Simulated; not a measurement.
**CaCo2P2: parallel and opposed starts**

Does CaCo2P2 prefer parallel or opposed moments?

Method: PBEsol; plane-wave spin-polarised DFT, collinear, PAW, self-consistent single point; PAW set soft_1.

**Measured values to reproduce.**

For CaCo2P2, ThCr2Si2-type (literature value), “Physical Properties of Metallic Antiferromagnetic CaCo1.86As2 Single Crystals” (2014, arxiv:1402.6725) quotes earlier work: moment (ordered moment per Co, in ab plane) 0.32 ± 0.02 μB [Literature value cited for comparison].

This is a report of a sequence of runs, with most program output left out.

In doubt: warnings of the run leave room for a lower electronic state (step 3), so energies may not be the lowest and differences between runs may mislead.

## Step 1: Set-up

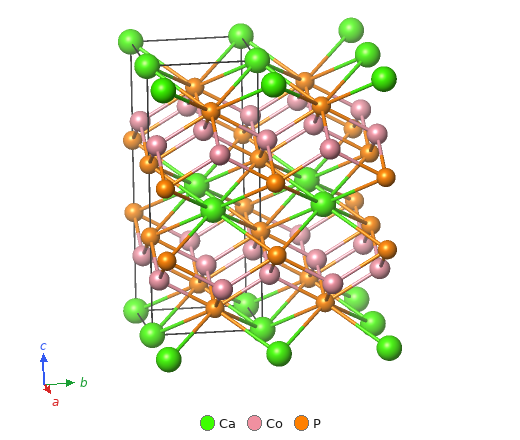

The starting structure, seen slightly off an axis (calcium green, cobalt pink, phosphorus orange). 2×2×1 cells are drawn. This picture shows the conventional cell, with its axes. Some periodic images of atoms are drawn too.

Coordinates:

```cif
data_structure
_symmetry_space_group_name_H-M 'P 1'
_symmetry_Int_Tables_number 1
_cell_length_a 5.4819
_cell_length_b 5.4819
_cell_length_c 5.4819
_cell_angle_alpha 138.934
_cell_angle_beta 138.934
_cell_angle_gamma 59.476
_cell_volume 70.39
loop_
_atom_site_label
_atom_site_type_symbol
_atom_site_fract_x
_atom_site_fract_y
_atom_site_fract_z
_atom_site_occupancy
Ca1 Ca 0.00000 0.00000 0.00000 1
Co2 Co 0.25000 0.75000 0.50000 1
Co3 Co 0.75000 0.25000 0.50000 1
P4 P 0.63433 0.63433 0.00000 1
P5 P 0.36567 0.36567 0.00000 1
```

## Step 2: Order 1, typed as ferro ++

A self-consistent run from these starting moments shows which magnetic state they lead to.

All moments start parallel, the simplest order.

The input, input.yaml:

```yaml
crystal:
  lattice:
    - [-1.922761238, 1.922761238, 4.7599417036]
    - [1.922761238, -1.922761238, 4.7599417036]
    - [1.922761238, 1.922761238, -4.7599417036]
  atoms:
    - { symbol: Ca, position: [0.0, 0.0, 0.0] }
    - { symbol: Co, position: [0.25, 0.75, 0.5], spin: 2.0 }
    - { symbol: Co, position: [0.75, 0.25, 0.5], spin: 2.0 }
    - { symbol: P, position: [0.6343299, 0.6343299, 0.0] }
    - { symbol: P, position: [0.3656701, 0.3656701, 0.0] }
magnetization:
  spin_polarized: true
kpoints:
  mp_grid: { grid: [14, 14, 14] }
hamiltonian:
  xc: pbesol
  pseudopotentials: { kind: paw, paw: { folder: soft_1 }, xc_functional: pbe }
scf:
  occupations: { method: fermi_dirac, width: 0.1 }
  lower_state_search: "off"
checkpoint:
  write: ground.run
  compress: false
  write_wavefunctions: false
  write_every: 100000
```

Run with:

```bash
dft run input.yaml --threads 4 --pin off --max-ram 8192MiB --backend cpu --events-out ev --progress --plain --runs-dir out
```

Wall time 28 s (4 threads of Arm Neoverse V1, shared host); peak memory 0.95 GiB; 1.8 min of CPU time.

Site moment by atom:

```tsv
atom	site moment (μB)
Ca1	0.007
Co2	0.526
Co3	0.526
P4	0.006
P5	0.006
```

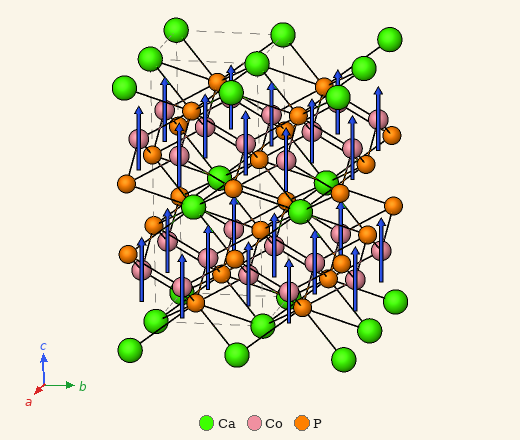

Site moment as arrows, the longest 0.526 μB. Up and down stand for the sign. Arrows give size and sign along the axis of quantisation, drawn up and down the page. 2×2×1 conventional cells are drawn. Some periodic images of atoms are drawn too.

The run ends ferromagnetic, with moments up to 0.526 μB.

## Step 3: Run 2 (antiferro +−)

Opposed moments come next; the k mesh has the same density, so that energies compare.

Edit input.yaml of step 2 so:

```diff
@@ -8,3 +8,3 @@
     - { symbol: Co, position: [0.25, 0.75, 0.5], spin: 2.0 }
-    - { symbol: Co, position: [0.75, 0.25, 0.5], spin: 2.0 }
+    - { symbol: Co, position: [0.75, 0.25, 0.5], spin: -2.0 }
     - { symbol: P, position: [0.6343299, 0.6343299, 0.0] }
@@ -26 +26,6 @@
   write_every: 100000
+output:
+  write_density: true
+  write_potential: true
+  elf: true
+  volumetric_format: npy
```

It took 1.8 min on 4 threads; peak memory 1 GiB.

The site moment vanishes on all atoms.

The run ends non-magnetic by the rule used here (no moment over 0.15 μB; the largest is 0.000), 6.22 meV an atom above the first run in free energy.

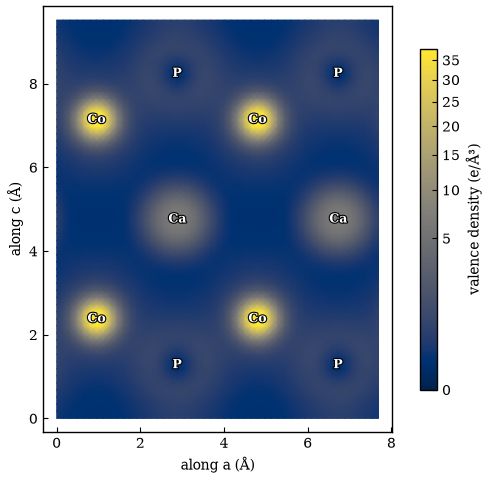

Valence density in the ac plane of the conventional cell at fractional y = 0.000, with atoms of Ca and Co and P within 0.2 Å of it. It is the smooth field of the valence electrons, not physical close to the nuclei. The map starts off the cell's origin, so that atoms lie inside it. The colour scale is stretched toward low values.

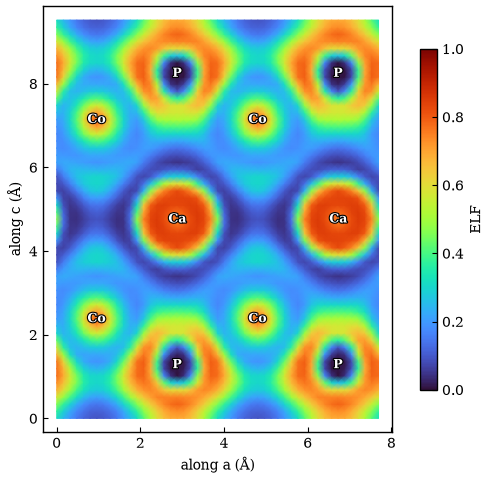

ELF in the ac plane of the conventional cell at fractional y = 0.000, with atoms of Ca and Co and P within 0.2 Å of it. It is the smooth field of the valence electrons, not physical close to the nuclei. The map starts off the cell's origin, so that atoms lie inside it.

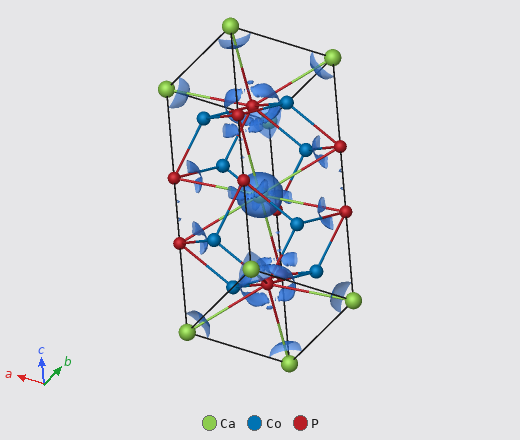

Surface of ELF = 0.78.

## Step 4: Run 3 (antiferro q=(0,1/2,0) +−+−)

Wavevectors q are in fractions of the reciprocal vectors of the first cell as typed.

This order needs a doubled cell of 10 atoms.

input.yaml, the sections that differ from step 3:

```yaml
crystal:
  lattice:
    - [-1.922761238, 1.922761238, 4.7599417036]
    - [3.845522476, -3.845522476, 9.5198834072]
    - [1.922761238, 1.922761238, -4.7599417036]
  atoms:
    - { symbol: Ca, position: [0.0, 0.0, 0.0] }
    - { symbol: Ca, position: [0.0, 0.5, 0.0] }
    - { symbol: Co, position: [0.25, 0.375, 0.5], spin: 2.0 }
    - { symbol: Co, position: [0.25, 0.875, 0.5], spin: -2.0 }
    - { symbol: Co, position: [0.75, 0.125, 0.5], spin: 2.0 }
    - { symbol: Co, position: [0.75, 0.625, 0.5], spin: -2.0 }
    - { symbol: P, position: [0.6343299, 0.31716495, 0.0] }
    - { symbol: P, position: [0.6343299, 0.81716495, 0.0] }
    - { symbol: P, position: [0.3656701, 0.18283505, 0.0] }
    - { symbol: P, position: [0.3656701, 0.68283505, 0.0] }
kpoints:
  mp_grid: { grid: [14, 7, 14] }
# magnetization, hamiltonian, scf, checkpoint: as in step 3
# output: removed
```

Run time: 2.3 min. Hardware: 4 threads; peak memory 3.5 GiB; 9.2 min of CPU time.

The site moment vanishes on all atoms.

The run ends non-magnetic by the rule used here (no moment over 0.15 μB; the largest is 0.000), 6.22 meV an atom above the first run in free energy.

## Step 5: Order 4, typed as antiferro q=(0,0,1/2) +−−+

The density is converged from the given moments; the state reached depends on that start.

The cell is doubled to 10 atoms to hold this order.

This run holds the same structure in another cell (b 10.964 → 5.482 Å, c 5.482 → 10.964 Å).

input.yaml, the sections that differ from step 4:

```yaml
crystal:
  lattice:
    - [-1.922761238, 1.922761238, 4.7599417036]
    - [1.922761238, -1.922761238, 4.7599417036]
    - [3.845522476, 3.845522476, -9.5198834072]
  atoms:
    - { symbol: Ca, position: [0.0, 0.0, 0.0] }
    - { symbol: Ca, position: [0.0, 0.0, 0.5] }
    - { symbol: Co, position: [0.25, 0.75, 0.25], spin: 2.0 }
    - { symbol: Co, position: [0.25, 0.75, 0.75], spin: -2.0 }
    - { symbol: Co, position: [0.75, 0.25, 0.25], spin: -2.0 }
    - { symbol: Co, position: [0.75, 0.25, 0.75], spin: 2.0 }
    - { symbol: P, position: [0.6343299, 0.6343299, 0.0] }
    - { symbol: P, position: [0.6343299, 0.6343299, 0.5] }
    - { symbol: P, position: [0.3656701, 0.3656701, 0.0] }
    - { symbol: P, position: [0.3656701, 0.3656701, 0.5] }
kpoints:
  mp_grid: { grid: [14, 14, 7] }
# magnetization, hamiltonian, scf, checkpoint: as in step 4
```

Run time: 88 s. Hardware: 4 threads; peak memory 2.4 GiB.

The run ends antiferromagnetic, with moments up to 0.224 μB, 5.94 meV an atom above the first run in free energy.

## Step 6: Order 5, typed as antiferro q=(0,0,1/2) +−+−

The cell is doubled to 10 atoms to hold this order.

Edit input.yaml of step 5 so:

```diff
@@ -10,4 +10,4 @@
     - { symbol: Co, position: [0.25, 0.75, 0.75], spin: -2.0 }
-    - { symbol: Co, position: [0.75, 0.25, 0.25], spin: -2.0 }
-    - { symbol: Co, position: [0.75, 0.25, 0.75], spin: 2.0 }
+    - { symbol: Co, position: [0.75, 0.25, 0.25], spin: 2.0 }
+    - { symbol: Co, position: [0.75, 0.25, 0.75], spin: -2.0 }
     - { symbol: P, position: [0.6343299, 0.6343299, 0.0] }
```

Run time: 87 s. Hardware: 4 threads; peak memory 2.4 GiB; 5.8 min of CPU time.

The run ends antiferromagnetic, with moments up to 0.215 μB, 5.99 meV an atom above the first run in free energy.

## Step 7: Energies of the orders

Lowest of the starts tried; no proof of the ground state; «order kept» is no where a typed moment turned over or fell under 0.15 μB. Ranking, by row:

```tsv
typed order	final state	order kept	energy over the lowest (meV an atom)	energy (meV a magnetic atom)	largest moment (μB)	net moment (μB a cell)	atoms
ferro ++	ferromagnetic	yes	0	0	0.526	1.084	5
antiferro q=(0,0,1/2) +--+	antiferromagnetic	yes	5.941	14.85	0.224	0	10
antiferro q=(0,0,1/2) +-+-	antiferromagnetic	yes	5.988	14.97	0.215	0	10
antiferro +-	non-magnetic	no	6.22	15.55	0	0	5
antiferro q=(0,1/2,0) +-+-	non-magnetic	no	6.222	15.55	0	0	10
```

## Step 8: What came out

| Property | Result |
| --- | --- |
| lowest state found | ferromagnetic (typed ferro ++) |
| largest site moment in that state | 0.526 μB |
| net moment a cell in that state | 1.08 μB |
| next state | antiferromagnetic, 14.9 meV a magnetic atom higher |

**Reading.** Of the runs that finished, the ferromagnetic state from the start «ferro ++» lies lowest, with moments up to 0.526 μB, 15 meV a magnetic atom below the next, an antiferromagnetic state. 2 of 5 starts lost or turned typed moments, so their energies belong to the state reached, not the one typed. These are free energies at a smearing of 0.1 eV; extrapolated to zero width the step to the next state is 26.6 meV a magnetic atom.

To bear in mind: Only free energies at a smearing of 0.1 eV are compared; with states at the Fermi level the differences shift at zero width. Only 4 distinct collinear end states were compared; further patterns, canted and longer-period orders are not in the ranking. Computed site moments are spin alone, inside a sphere; measured ones hold the orbital part as well. The cell is a computed entry of a database, at its computed volume; whether it is the phase that this substance takes at low temperature was not checked, so the results belong to this structure alone. The program's own search for lower states was off in the run that this rests on.

Calculation against experiment:

| quantity | measured | PBEsol |
| --- | --- | --- |
| moment (Co) (μB) | 0.32 | 0.53 (+64.4 %) |

Measured values from arxiv:1402.6725 (2014).

How well it matches: The moment is off by +64.4 %. No cell relaxation is part of this session.

[Logs and program files are shortened in this print: banners, set-up blocks, solver, clock and traceback lines can be left out without a mark of their own.]

[Logs are printed without paths, hosts, clocks, repeated set-up lines and the standing remarks that a program may print on its own settings, such as how far it seeks lower states.]

[Hosts, paths, dates, database ids (printed as entryN), source tags and the programs' standing remarks are cut or masked in the printed files.]

[Where a cell is said to come from a database of computed structures, the database is the Materials Project.]
